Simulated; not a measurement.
# Magnetic order in a calculation of CoCu₂SnSe₄

CoCu₂SnSe₄, tetragonal, space group I4̄ (No. 82). Collinear spins, PBE+U. Red arrows stand for moments up, blue ones for moments down; the arrows' direction in space is only a way to draw them. Other atoms are drawn small. Thin lines mark a cell that repeats in the calculation.

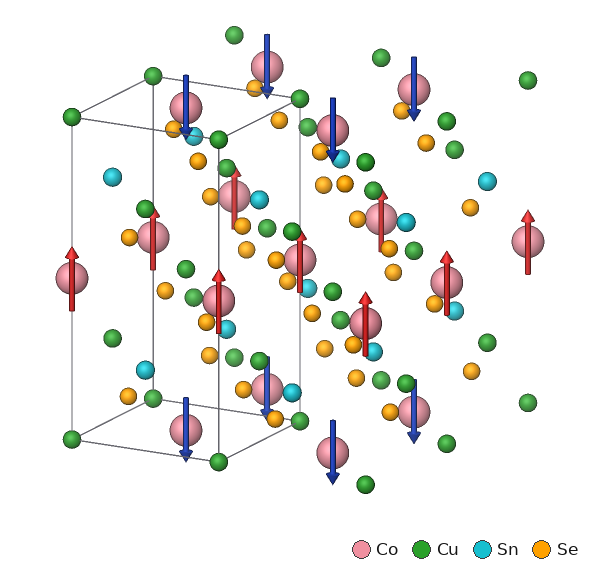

The Co atoms carry 2.24 μB each, as the program attributes them to the atoms. Counted once each, as many moments point up as down, so the order is antiferromagnetic; the picture shows some atoms more than once. Seen from any one Co atom, all four Co at 5.71 Å are parallel; all eight Co at 6.99 Å are antiparallel. One run doesn't tell whether another order has a lower energy.

Measured cost: 4 min on 4 threads of Arm Neoverse V2, shared host (SCF, PBE+U, spin-polarised, CoCu2SnSe4, 16 atoms, k-mesh 3×6×6, cutoff 420 eV).
